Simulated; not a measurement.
# BeAu: properties of a relaxed candidate, part 2 of 3

Aim: for this structure of BeAu, see whether it has a gap, which orbitals make up the states near it and how charge is shared, tighten the relaxation, compute its phonons and get its elastic tensor.

DFT PBE, scalar-relativistic, plane waves, PAW. The steps go on from the part before.

### Step 7. Force constants and dispersion

Input file input.yaml:

```yaml
crystal:
  lattice:
    - [3.348163014, 0.0, 0.0]
    - [-1.674081507, 2.8995942262, 0.0]
    - [0.0, 0.0, 2.9245970457]
  atoms:
    - { symbol: Be, position: [0.6666666667, 0.3333333333, 0.0] }
    - { symbol: Au, position: [0.0, 0.0, 0.5] }
basis:
  ecutwfc: 420
kpoints:
  mp_grid: { grid: [18, 18, 20] }
hamiltonian:
  xc: pbe
scf:
  occupations: { method: fermi_dirac, width: 0.15 }
output:
  eigenvalues: true
phonons:
  method: dfpt
  eigenvectors: true
  qmesh: [3, 3, 4]
  temperatures: { t_max: 1000, t_step: 100 }
  qpath:
    path:
      - [[0.0, 0.0, 0.0], [0.5, 0.0, 0.0], [0.33333333, 0.33333333, 0.0], [0.0, 0.0, 0.0], [0.0, 0.0, 0.5], [0.5, 0.0, 0.5], [0.33333333, 0.33333333, 0.5], [0.0, 0.0, 0.5]]
      - [[0.5, 0.0, 0.5], [0.5, 0.0, 0.0]]
      - [[0.33333333, 0.33333333, 0.5], [0.33333333, 0.33333333, 0.0]]
    npoints: 8
```

Command:

```sh
dft run input.yaml --threads 1 --pin off --max-ram 2560MiB --backend cpu --events-out ev --progress --plain --runs-dir out
```

Log:

```text
Warning: RAYON_NUM_THREADS=1 ignored (pool sized by the plan → 1); use --threads N
Engine: dft, aarch64-unknown-linux-gnu
Pseudopotentials: kind: paw
Pseudopotential: Be, paw, valence charge 2, recommended cutoff 420 eV (normal), Be.paw
Pseudopotential: Au, paw, valence charge 19, recommended cutoff 420 eV (normal), Au.paw
Functional definition: PBE
  parameter kappa = 0.804
  parameter beta = 0.06672455060314922
  exchange = pbe_x(kappa = kappa, mu = beta*pi^2/3)
  correlation = pbe_c(beta = beta)
Crystal: 2 atoms, lattice volume = 28.393 Å³
Basis set: ecut = 420 eV, 573 PW (Γ), exchange–correlation on 48×48×40 points (8 copies of the dense FFT grid, shifted against one another)
Bands: 15, of which v1, the nominal top of the filled ones, is band 11 counted from 1 (10 counted from 0)
Symmetry: 12 space group operations
k-points: 407 of 6480 (time reversal used)
Non-local potential: Be, projectors of the file, l = 0: 2, l = 1: 2, l = 2: 1
Non-local potential: Au, projectors of the file, l = 0: 3, l = 1: 2, l = 2: 2, l = 3: 1
PAW form: soft (Blöchl's): semilocal exchange-correlation on the pseudo side does not see the compensation charge
PAW one-centre angular grid: Be, 110 points (default); XC on 64 Gauss nodes
PAW one-centre angular grid: Au, 590 points (default); XC on 64 Gauss nodes
Initial density: superposition of atomic densities (neutral atoms: chi_scale 0, normalization atom), corrected by the library's trained network
Initial wavefunctions: pseudopotential atomic-orbital guess
Functional: x = pbe(κ = 0.804, μ = 0.2195149727645171), c = pbe(β = 0.06672455060314922)
SCF iter   1: F=—  HF=-13242.205393 eV  |F-HF|=—  |Δ(HF+E_count)|=         —  Δρ=4.03e-3  dr2=2.93e-3  ethr=1.77e-3  ⟨swp⟩=5.1  Hψ=32080  notcnv=0
preconditioner: auto → none  [metal: Δε(μ)=0.011 eV  Ē_g=11.602 eV  σ=0.150 eV  W_gap=0.02  n_scr=8 (ndim 8)  ℏωp=25.1 eV  f_vac=0.000  D(μ)=0.59/eV (n_scr^D=0)  sad-step TF]
SCF iter   2: F=—  HF=-13242.205393 eV  |F-HF|=—  |Δ(HF+E_count)|=   2.45e-8  Δρ=2.24e-3  dr2=8.62e-4  ethr=1.40e-5  ⟨swp⟩=1.8  Hψ=10636  notcnv=0
SCF iter   3: F=—  HF=-13242.205501 eV  |F-HF|=—  |Δ(HF+E_count)|=   1.08e-4  Δρ=5.14e-4  dr2=8.20e-5  ethr=4.10e-6  ⟨swp⟩=2.1  Hψ=8652  notcnv=0
SCF iter   4: F=—  HF=-13242.205489 eV  |F-HF|=—  |Δ(HF+E_count)|=   1.13e-5  Δρ=1.84e-4  dr2=1.07e-5  ethr=3.91e-7  ⟨swp⟩=2.0  Hψ=8681  notcnv=0
SCF iter   5: F=—  HF=-13242.205484 eV  |F-HF|=—  |Δ(HF+E_count)|=   4.91e-6  Δρ=2.56e-5  dr2=1.12e-7  ethr=5.09e-8  ⟨swp⟩=2.6  Hψ=8883  notcnv=0
SCF iter   6: F=—  HF=-13242.205483 eV  |F-HF|=—  |Δ(HF+E_count)|=   1.96e-6  Δρ=7.96e-6  dr2=2.34e-8  ethr=5.36e-10  ⟨swp⟩=2.4  Hψ=10150  notcnv=0
SCF iter   7: F=—  HF=-13242.205483 eV  |F-HF|=—  |Δ(HF+E_count)|=   4.82e-9  Δρ=7.36e-7  dr2=1.64e-10  ethr=1.12e-10  ⟨swp⟩=2.5  Hψ=8439  notcnv=0
SCF iter   8: F=—  HF=-13242.205483 eV  |F-HF|=—  |Δ(HF+E_count)|=  2.73e-11  Δρ=2.36e-7  dr2=1.85e-11  ethr=1.00e-12  ⟨swp⟩=2.3  Hψ=9170  notcnv=0
SCF iter   9: F=-13242.205483 eV  HF=-13242.205483 eV  |F-HF|=1.82e-12  |Δ(HF+E_count)|=  1.82e-12  Δρ=1.89e-8  dr2=1.52e-13  ethr=1.00e-12  ⟨swp⟩=5.1  Hψ=23599  notcnv=0
SCF 1 converged in 9 iterations: F = -13242.205483 eV  dr2 = 1.52e-13
phonons: the bands overlap, so this run is a metal and interpolates without the dipole-dipole term. If the crystal is really an insulator or semiconductor, its LO-TO splitting is missing
NSCF: frozen V_eff on 407 k-points
NSCF: frozen V_eff on 1001 k-points
DFPT response loops at q = (0, 0, 0) (fractional): preconditioner auto → Kerker (q_TF=auto, 2.595 Å⁻¹) (partly filled bands, converged f_vac=0.000); β = 1.00, the filter's whole step (`scf.mixing.beta` (0.50) is not read by the response loops under this deck's `scf.mixing.preconditioner`; to damp them name `kerker` or `kerker_dos`, under which they read `scf.mixing.beta`, and type it under 1.00, their step now; both keys bind the ground state too); Broyden in place of MSR1
NSCF: frozen V_eff on 3640 k-points
DFPT response loops at q = (0, 0, 0.25) (fractional): mixed as the last ones told, above
phonons.qmesh, q = [0.0000, 0.0000, 0.2500]: its response loops start from zero, take more passes and end by a threshold: the memory limit or budget leaves too little room for the subspace of the ground state's own states beside the solves, or none could be made (phonons.method)
NSCF: frozen V_eff on 2002 k-points
DFPT response loops at q = (0, 0, -0.5) (fractional): mixed as the last ones told, above
NSCF: frozen V_eff on 3762 k-points
DFPT response loops at q = (0, 0.3333333333333333, 0) (fractional): mixed as the last ones told, above
phonons.qmesh, q = [0.0000, 0.3333, 0.0000]: its response loops start from zero, take more passes and end by a threshold: the memory limit or budget leaves too little room for the subspace of the ground state's own states beside the solves, or none could be made (phonons.method)
NSCF: frozen V_eff on 6840 k-points
DFPT response loops at q = (0, 0.3333333333333333, 0.25) (fractional): mixed as the last ones told, above
phonons.qmesh, q = [0.0000, 0.3333, 0.2500]: its response loops start from zero, take more passes and end by a threshold: the memory limit or budget leaves too little room for the subspace of the ground state's own states beside the solves, or none could be made (phonons.method)
NSCF: frozen V_eff on 3762 k-points
DFPT response loops at q = (0, 0.3333333333333333, -0.5) (fractional): mixed as the last ones told, above
phonons.qmesh, q = [0.0000, 0.3333, -0.5000]: its response loops start from zero, take more passes and end by a threshold: the memory limit or budget leaves too little room for the subspace of the ground state's own states beside the solves, or none could be made (phonons.method)
NSCF: frozen V_eff on 3762 k-points
DFPT response loops at q = (0.3333333333333333, 0.3333333333333333, 0) (fractional): mixed as the last ones told, above
phonons.qmesh, q = [0.3333, 0.3333, 0.0000]: its response loops start from zero, take more passes and end by a threshold: the memory limit or budget leaves too little room for the subspace of the ground state's own states beside the solves, or none could be made (phonons.method)
```

Wall time 42 min (1 thread of Arm Neoverse V2, shared host).

Time ran out before the run ended; nothing from it is used below.

### Step 8. Linear response at Γ

Input file input.yaml:

```yaml
crystal:
  lattice:
    - [3.348163014, 0.0, 0.0]
    - [-1.674081507, 2.8995942262, 0.0]
    - [0.0, 0.0, 2.9245970457]
  atoms:
    - { symbol: Be, position: [0.6666666667, 0.3333333333, 0.0] }
    - { symbol: Au, position: [0.0, 0.0, 0.5] }
basis:
  ecutwfc: 420
kpoints:
  mp_grid: { grid: [18, 18, 20] }
hamiltonian:
  xc: pbe
scf:
  occupations: { method: fermi_dirac, width: 0.15 }
output:
  eigenvalues: true
phonons:
  method: dfpt
  eigenvectors: true
```

Command:

```sh
dft run input.yaml --threads 1 --pin off --max-ram 2560MiB --backend cpu --events-out ev --progress --plain --runs-dir out
```

Log, shortened:

```text
Warning: RAYON_NUM_THREADS=1 ignored (pool sized by the plan → 1); use --threads N
zone centre: on kpoints.mp_grid the ground state, and the responses unless they are solved on pairs of k-points, stand on 1001 of the mesh's 6480 k-points, reduced under 4 symmetry operations, with k and −k counted as one. Each operation leaves every solved displacement unchanged or reverses it
[...]
[... 1 set-up line as earlier in the session ...]
[...]
--- Phonons (Γ-DFPT): 4 representative perturbations + reference, on 1001 of 6480 k-points (Σ response iterations 14) ---
  k mesh reduced under 4 symmetry operations, with k and −k counted as one. Each operation leaves every solved displacement unchanged or reverses it
  ASR residual: 1.455e-4 → 0.000e0 eV/Å²; symmetrization residual: 4.057e-7 eV/Å²
  ASR residual per site (eV/Å²): 4.45e-5 1.46e-4
  Γ frequencies (cm⁻¹): 0.00 0.00 0.00 331.78 365.45 365.45
  non-analytic LO–TO correction: not included (Born effective charges unavailable; polar crystals: no LO–TO splitting at Γ)
```

Run time: 2.2 min. Hardware: 1 thread of Arm Neoverse V2, shared host; peak memory 1.2 GiB.

The optical modes at Γ, the three translations left out (i: imaginary):

| cm⁻¹ | meV | modes |
| --- | --- | --- |
| 332 | 41.1 | 1 |
| 365 | 45.3 | 2 |

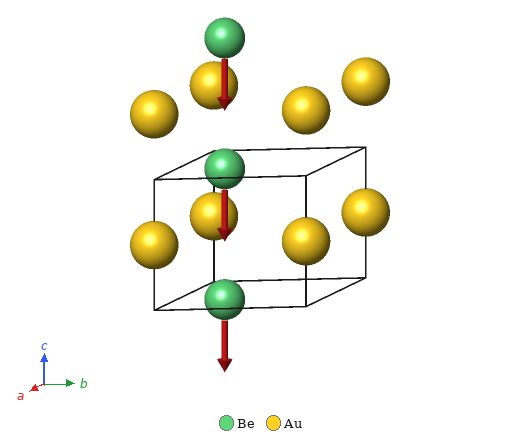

Displacements in the lowest optical mode (332 cm⁻¹), as red arrows in proportion to each atom's move.

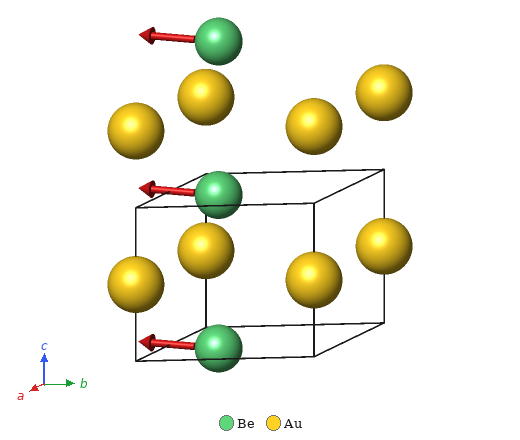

Displacements in the highest mode (365 cm⁻¹), as red arrows in proportion to each atom's move. It is one member of a degenerate level, so its direction within the level is arbitrary.

[end of part 2 of 3]
